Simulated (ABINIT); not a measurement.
# Raman lines of H₂

H₂ (space group I4/mmm, No. 139), a = 2.815 Å and c = 3.861 Å. Zone-centre modes computed with LDA in ABINIT, at the computed lattice constants. Each line is drawn with a width of 10 cm⁻¹, chosen for the plot; the lines are those of transverse modes.

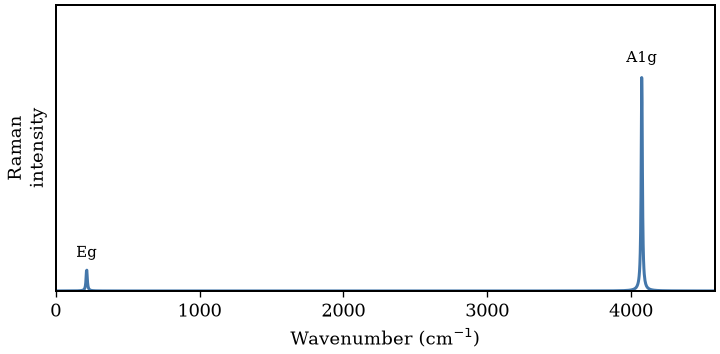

Of the 6 modes at the zone centre three are acoustic. The other 3 lie at two frequencies. In the Raman spectrum the A1g mode at 4075.0 cm⁻¹ stands out.

Whether H₂ takes this structure at room conditions isn't tested here.

Wall times in the study that this comes from, which may hold more runs than are used here (ABINIT, LDA, H, 2 atoms, k-mesh 12×12×12, cutoff 31 Ha), on shared hosts:

| run | hardware | wall time |
| --- | --- | --- |
| single point | 2 MPI ranks of Arm Neoverse N1 | 5.3 s |
| zone-centre linear response | 2 MPI ranks of Arm Neoverse N1 | 2.2 min |
| zone-centre analysis | 1 thread of Arm Neoverse N1 | 0.98 s |

Each time is that of one step. Some steps read the files of earlier runs, which need not all be listed here.
